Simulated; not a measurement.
# CuI: varying the input

The task: vary one input for CuI at random, run each variation, and where one fails, undo its changes one group at a time.

Computed with an electronic-structure code (DFT PBE, scalar-relativistic, plane waves, PAW for the reference; the trials change it, as their inputs show, unless a step's input says otherwise).

5 further runs of the same task are left out: 5 set aside as unsound or not needed.

## (1) The starting structure

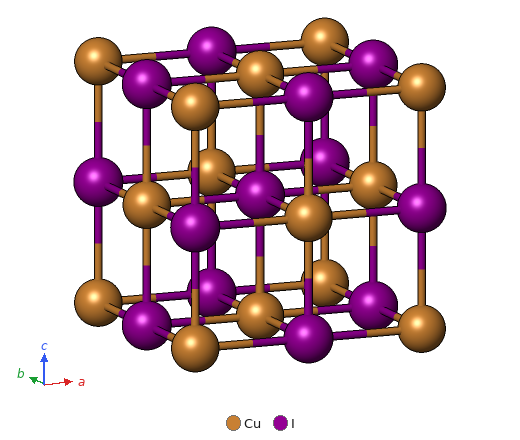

The starting structure, seen slightly off an axis (copper orange, iodine purple). Atoms on the faces are drawn again on the opposite ones. The cell drawn here is the conventional one.

Structure file:

```cif
data_structure
_symmetry_space_group_name_H-M 'Fm-3m'
_symmetry_Int_Tables_number 225
_cell_length_a 5.7242
_cell_length_b 5.7242
_cell_length_c 5.7242
_cell_angle_alpha 90.000
_cell_angle_beta 90.000
_cell_angle_gamma 90.000
_cell_volume 187.56
loop_
_atom_site_label
_atom_site_type_symbol
_atom_site_symmetry_multiplicity
_atom_site_Wyckoff_symbol
_atom_site_fract_x
_atom_site_fract_y
_atom_site_fract_z
_atom_site_occupancy
Cu1 Cu 4 a 0.00000 0.00000 0.00000 1
I1 I 4 b 0.50000 0.00000 0.00000 1
```

The structure comes from the Materials Project (structure only); it is used as listed.

## (2) The reference input

The input, input.yaml:

```yaml
crystal:
  lattice:
    - [0.0, 2.862089, 2.862089]
    - [2.862089, 0.0, 2.862089]
    - [2.862089, 2.862089, 0.0]
  atoms:
    - { symbol: Cu, position: [0.0, 0.0, 0.0], spin: 1.0 }
    - { symbol: I, position: [0.5, 0.5, 0.5] }
basis:
  ecutwfc: 420
kpoints:
  mp_grid: { grid: [4, 4, 4] }
hamiltonian:
  xc: pbe
scf:
  occupations: { method: gaussian, width: 0.1 }
  lower_state_search: "off"
output:
  forces: true
  stress: true
  eigenvalues: true
  populations: true
magnetization:
  spin_polarized: true
```

Its results, from an earlier run: -7068.9297 eV/atom at zero smearing, pressure 0.54 GPa, largest force 0.000 eV/Å, no gap on the mesh, in 15 SCF cycles and 2 s.

The inputs are trials, many of them unsound on purpose. Their numbers show the effect of the settings and aren't properties of the material. Energies are extrapolated to zero smearing. Many trials also carry a cap on SCF cycles, which stays when other changes are undone.

## (3) Trial 1

The input, input.yaml:

```yaml
crystal:
  lattice:
    - [0.0, 2.862089, 2.862089]
    - [2.862089, 0.0, 2.862089]
    - [2.862089, 2.862089, 0.0]
  atoms:
    - { symbol: Cu, position: [0.0, 0.0, 0.0] }
    - { symbol: I, position: [0.5, 0.5, 0.5] }
basis:
  ecutwfc: 420
kpoints:
  mp_grid: { grid: [4, 4, 4], shift: [0.5, 0.5, 0.5] }
hamiltonian:
  xc: pbe
scf:
  occupations: { method: gaussian, width: 0.1 }
  mixing: { algorithm: anderson }
  max_iter: 94
output:
  forces: true
  stress: true
  eigenvalues: true
```

Started as:

```bash
dft run input.yaml --threads 1 --pin off --max-ram 1331MiB --backend cpu --events-out ev --progress --plain --runs-dir out
```

Standard output:

```text
Warning: crystal.symmetry: narrowed to the stabiliser of the k-point mesh — unitary ops 48 → 12; excluded 36 operations that carry a point of the 4×4×4 mesh (shift [0.5, 0.5, 0.5]) off the mesh (the run samples exactly the mesh kpoints.mp_grid names, as under crystal.symmetry.detect: false, and its converged state has the mesh's symmetry, not the crystal's; ε∞, the Born charges and the force constants of a linear response (`dielectric:` by the response, `phonons.method: dfpt`) are averaged over those of the crystal's operations that the state keeps within a tolerance, where `mesh_tensors`, `unaveraged_element` or `gamma_mean_max_change_ev_ang2` stands beside them; a row that `dielectric.field_direction` solves alone is averaged likewise, with nothing beside; a Γ-centred mesh of equal divisions is mapped onto itself by every operation and keeps the whole group, as does a half-shifted one under kpoints.further_shifts: images)
Warning: RAYON_NUM_THREADS=1 ignored (pool sized by the plan → 1); use --threads N
Engine: dft, x86_64-unknown-linux-gnu
Pseudopotentials: kind: paw
Pseudopotential: Cu, paw, valence charge 19, recommended cutoff 420 eV (normal), Cu.paw
Pseudopotential: I, paw, valence charge 17, recommended cutoff 420 eV (normal), I.paw
Functional definition: PBE
  parameter kappa = 0.804
  parameter beta = 0.06672455060314922
  exchange = pbe_x(kappa = kappa, mu = beta*pi^2/3)
  correlation = pbe_c(beta = beta)
Crystal: 2 atoms, lattice volume = 46.890 Å³
Basis set: ecut = 420 eV, 941 PW (Γ), exchange–correlation on 60×60×60 points (8 copies of the dense FFT grid, shifted against one another)
Bands: 22, of which v1, the nominal top of the filled ones, is band 18 counted from 1 (17 counted from 0)
Symmetry: 12 space group operations
k-points: 10 of 64
Non-local potential: Cu, projectors of the file, l = 0: 3, l = 1: 2, l = 2: 3, l = 3: 1
Non-local potential: I, projectors of the file, l = 0: 2, l = 1: 2, l = 2: 2, l = 3: 2
PAW form: soft (Blöchl's): semilocal exchange-correlation on the pseudo side does not see the compensation charge
PAW one-centre angular grid: Cu, 590 points (default); XC on 64 Gauss nodes
PAW one-centre angular grid: I, 590 points (default); XC on 64 Gauss nodes
Initial density: superposition of atomic densities (neutral atoms: chi_scale 0, normalization atom), corrected by the library's trained network
Initial wavefunctions: pseudopotential atomic-orbital guess
Functional: x = pbe(κ = 0.804, μ = 0.2195149727645171), c = pbe(β = 0.06672455060314922)
SCF iter   1: F=—  HF=-14137.890805 eV  |F-HF|=—  |Δ(HF+E_count)|=         —  Δρ=2.68e-3  dr2=2.50e-3  ethr=1.77e-3  ⟨swp⟩=5.6  Hψ=983  notcnv=0
preconditioner: auto → none  [insulator: Δε(μ)=0.372 eV  Ē_g=8.904 eV  σ=0.100 eV  W_gap=0.99  n_scr=14 (ndim 8)  ℏωp=23.0 eV  f_vac=0.026  D(μ)=0.07/eV (n_scr^D=0)  ε∞_Penn≈7.7]
SCF iter   2: F=—  HF=-14137.890552 eV  |F-HF|=—  |Δ(HF+E_count)|=   2.53e-4  Δρ=3.54e-3  dr2=3.74e-3  ethr=6.93e-6  ⟨swp⟩=2.8  Hψ=573  notcnv=0  κ⁻¹=1.0e0(r=1)
SCF iter   3: F=—  HF=-14137.889685 eV  |F-HF|=—  |Δ(HF+E_count)|=   8.67e-4  Δρ=8.47e-4  dr2=1.83e-4  ethr=6.93e-6  ⟨swp⟩=2.1  Hψ=299  notcnv=0  κ⁻¹=5.6e-2(r=2)
SCF iter   4: F=—  HF=-14137.889704 eV  |F-HF|=—  |Δ(HF+E_count)|=   1.92e-5  Δρ=1.94e-4  dr2=8.85e-6  ethr=5.07e-7  ⟨swp⟩=2.0  Hψ=297  notcnv=0  κ⁻¹=3.1e-3(r=3)
SCF iter   5: F=—  HF=-14137.889724 eV  |F-HF|=—  |Δ(HF+E_count)|=   2.01e-5  Δρ=3.90e-5  dr2=4.41e-7  ethr=2.46e-8  ⟨swp⟩=2.0  Hψ=308  notcnv=0  κ⁻¹=1.5e-5(r=4)
SCF iter   6: F=-14137.889724 eV  HF=-14137.889724 eV  |F-HF|=1.27e-8  |Δ(HF+E_count)|=   1.95e-7  Δρ=1.07e-5  dr2=2.79e-8  ethr=2.78e-10  ⟨swp⟩=6.6  Hψ=1013  notcnv=0
SCF 1 converged in 6 iterations: F = -14137.889724 eV  dr2 = 2.79e-8
SCF converged after 6 iterations
Stability not checked: this state was not tested for a lower state beside it, because the mixer in use, unlike msr1, does not test its closes by its own steps (another_mixer; see scf.mixing.algorithm and scf.lower_state_search)
Free energy (F): -14137.889724 eV
Harris-Foulkes:  -14137.889724 eV  (|F-HF|=1.27e-8)
Internal energy: -14137.889318 eV  (E = F + TS)
E sigma→0 (E₀):  -14137.889521 eV
Entropy (-TS):   -0.000406 eV (-0.203 meV/atom)
Fermi energy:    10.723794 eV
--- Per-component energies (eV) ---
  E_band       = -775.801345
  E_kinetic    = 489.763243
  E_local      = -6757.129539  (includes V_loc(G=0)·N_el)
  E_nonlocal   = 316.677133
  E_hartree    = 3156.504445
  E_xc         = -215.024005
  E_vxc        = -240.753916  (∫ρ·V_xc dr)
  E_paw        = -6494.816090  (= ΣΔE_a)
  E_vpaw       = -897.382632  (= ΣTr[D̂ρ^β])
  E_aug_tail   = 0.000313  (compensation charges beyond the density's cutoff)
  E_ewald      = -4633.864819
  E_smearing   = -0.000406  (= −TS)
  E_closure    = -0.000000  (closes the sum)
  Σ components = -14137.889724   (vs F -14137.889724, Δ=0.00e0)
--- Forces (eV/Å), atoms counted from 1 ---
  atom   1  Cu    -0.00000000    -0.00000000    -0.00000000
  atom   2  I      0.00000000     0.00000000     0.00000000
  max |Σ_I F_I| component: 2.26e-29 eV/Å
--- Stress (GPa, compression-positive) ---
        0.442797      -0.341712      -0.341712
       -0.341712       0.442797      -0.341712
       -0.341712      -0.341712       0.442797
  P = ⅓ Tr σ = 0.4428 GPa (4.428 kbar)
--- Band table (eV; the first three rows and the last of 10) ---
  k-point 0: bands = ["-100.7828", "-58.2084", "-58.2021", "-58.2021", "-35.0334", "-35.0293", "-35.0293", "-35.0188", "-35.0188", "-3.5352", "7.6024", "8.1254", "8.1254", "8.7541", "8.7541", "8.8834", "9.4394", "9.4394", "12.5096", "17.0654", "17.7106", "17.7106"]
  k-point 1: bands = ["-100.7828", "-58.2084", "-58.2022", "-58.2021", "-35.0330", "-35.0294", "-35.0289", "-35.0187", "-35.0182", "-3.0285", "5.4820", "7.2791", "7.3722", "8.8469", "8.8759", "9.0087", "9.4860", "10.5420", "14.3706", "15.0648", "15.7547", "16.9145"]
  k-point 2: bands = ["-100.7827", "-58.2084", "-58.2023", "-58.2021", "-35.0327", "-35.0295", "-35.0290", "-35.0186", "-35.0175", "-2.6677", "4.4560", "6.9288", "7.1489", "8.9081", "8.9587", "9.0277", "10.1430", "10.2749", "13.6364", "14.5958", "15.7767", "17.6604"]
  k-point 9: bands = ["-100.7827", "-58.2085", "-58.2022", "-58.2022", "-35.0328", "-35.0289", "-35.0287", "-35.0187", "-35.0181", "-2.5563", "4.9119", "6.2524", "7.1039", "8.9079", "8.9515", "9.0164", "9.3001", "10.0850", "12.8847", "16.0623", "16.5722", "18.1943"]
```

Run time: 1 s. Hardware: 1 thread of an x86-64 CPU, shared host; peak memory 0.42 GiB.

The run converges in 6 SCF iterations on 10 irreducible k-points: energy 15.1 meV per atom below the reference, pressure 0.44 GPa, gap between the k-points 0.36 eV. It warns that the mesh lowers the symmetry.

## (4) Trial 2

The input, input.yaml:

```yaml
crystal:
  lattice:
    - [0.0, 2.862089, 2.862089]
    - [2.862089, 0.0, 2.862089]
    - [2.862089, 2.862089, 0.0]
  atoms:
    - { symbol: Cu, position: [0.0, 0.0, 0.0] }
    - { symbol: I, position: [0.5, 0.5, 0.5] }
total_charge: 1
basis:
  ecutwfc: "0.4 keV"
kpoints:
  mp_grid: { grid: [4, 4, 4] }
hamiltonian:
  xc: pbe
  hubbard:
    sites: [{ species: Cu, l: d, u: 9.0, j: 0.49 }]
    projectors: ortho-atomic
scf:
  occupations: { method: gaussian, width: 0.1 }
  max_iter: 98
output:
  forces: true
  stress: true
  eigenvalues: true
```

Started as:

```bash
dft run input.yaml --threads 1 --pin off --max-ram 1331MiB --backend cpu --events-out ev --progress --plain --runs-dir out
```

Standard output:

```text
Error: YAML parse error: error: line 11 column 12: unknown unit factor `keV`
  --> <input>:11:12
   |
 9 | total_charge: 1
10 | basis:
11 |   ecutwfc: "0.4 keV"
   |            ^ unknown unit factor `keV`
12 | kpoints:
13 |   mp_grid: { grid: [4, 4, 4] }
   |
```

Wall time 0.02 s (1 thread, shared host); peak memory 0.05 GiB.

The program refuses the input.

## (5) Trial 2, with the wavefunction cutoff set back

input.yaml: that of step 4 with these lines changed.

```diff
@@ -10,3 +10,3 @@
 basis:
-  ecutwfc: "0.4 keV"
+  ecutwfc: 420
 kpoints:
```

Started as:

```bash
dft run input.yaml --threads 1 --pin off --max-ram 1331MiB --backend cpu --events-out ev --progress --plain --runs-dir out
```

Standard output (excerpt; [...] marks lines left out):

```text
Warning: RAYON_NUM_THREADS=1 ignored (pool sized by the plan → 1); use --threads N
[...]
Pseudopotentials: kind: paw
Pseudopotential: Cu, paw, valence charge 19, recommended cutoff 420 eV (normal), Cu.paw
Pseudopotential: I, paw, valence charge 17, recommended cutoff 420 eV (normal), I.paw
Functional definition: PBE
[...]
Crystal: 2 atoms, lattice volume = 46.890 Å³
Basis set: ecut = 420 eV, 941 PW (Γ), exchange–correlation on 60×60×60 points (8 copies of the dense FFT grid, shifted against one another)
Bands: 22, of which v1, the nominal top of the filled ones, is band 18 counted from 1 (17 counted from 0)
Symmetry: 48 space group operations
Space group: Fm-3m (ITA 225), of the structure as read, at distance tolerance 3.6e-5 Å
k-points: 8 of 64
[...]
SCF iter   1: F=—  HF=-14155.717798 eV  |F-HF|=—  |Δ(HF+E_count)|=         —  Δρ=2.67e-1  dr2=2.35e1  ethr=3.10e-3  ⟨swp⟩=5.2  Hψ=776  notcnv=0
[...]
SCF iter  12: F=-14146.900490 eV  HF=-14146.900490 eV  |F-HF|=1.57e-8  |Δ(HF+E_count)|=   8.90e-8  Δρ=8.51e-6  dr2=1.12e-8  ethr=2.86e-10  ⟨swp⟩=5.2  Hψ=783  notcnv=0
[...]
SCF converged after 12 iterations
Free energy (F): -14146.900490 eV
[...]
E sigma→0 (E₀):  -14146.894872 eV
Entropy (-TS):   -0.011236 eV (-5.618 meV/atom)
Fermi energy:    8.961227 eV
[...]
--- DFT+U+J on-site energies (Liechtenstein; fll double counting; per corrected site; eV) ---
  site 0 (l=d): U=9.0000  J=0.4900  Tr N=9.8514  E_int=383.533977  E_dc=382.920809  E_U=0.613168
--- Forces (eV/Å), atoms counted from 1 ---
  atom   1  Cu     0.00000000    -0.00000000     0.00000000
  atom   2  I      0.00000000    -0.00000000    -0.00000000
[...]
--- Stress (GPa, compression-positive) ---
       -3.811740       0.000000       0.000000
       -0.000000      -3.811740       0.000000
       -0.000000      -0.000000      -3.811740
  P = ⅓ Tr σ = -3.8117 GPa (-38.117 kbar)
--- Band table (eV; the first three rows and the last of 8) ---
[... band rows left out ...]
[...]
Occupation matrices written to <dir>
```

Run time: 1.8 s. Hardware: 1 thread of an x86-64 CPU, shared host; peak memory 0.41 GiB.

The run converges in 12 SCF iterations on 8 irreducible k-points: pressure -3.81 GPa (with the neutralising background of the charged cell), no gap on the mesh. It warns that the count of filled bands differs between k-points. Under a U the state reached may not be the lowest.

## (6) Trial 3

The input, input.yaml:

```yaml
crystal:
  lattice:
    - [0.0, 2.862089, 2.862089]
    - [2.862089, 0.0, 2.862089]
    - [2.862089, 2.862089, 0.0]
  atoms:
    - { symbol: Cu, position: [0.0, 0.0, 0.0] }
    - { symbol: I, position: [0.5, 0.5, 0.5] }
basis:
  ecutwfc: 420
kpoints:
  mp_grid: { kspacing: 0.75 }
hamiltonian:
  xc: pbe
  hubbard: { sites: [{ site: 4, l: d, u_eff: 3.0 }] }
scf:
  occupations: { method: fermi_dirac, width: 0.073 }
  max_iter: 40
output:
  forces: true
  stress: true
  eigenvalues: true
magnetization:
  spin_polarized: true
  noncollinear: true
```

Started as:

```bash
dft run input.yaml --threads 1 --pin off --max-ram 1331MiB --backend cpu --events-out ev --progress --plain --runs-dir out
```

Standard output:

```text
Error: inconsistent input (magnetization.noncollinear, magnetization.spin_polarized): are mutually exclusive — non-collinear runs carry the full vector magnetisation; drop spin_polarized
```

Wall time 0.02 s (1 thread, shared host); peak memory 0.05 GiB.

The program refuses the input.

(Continued in part 2 of 2.)
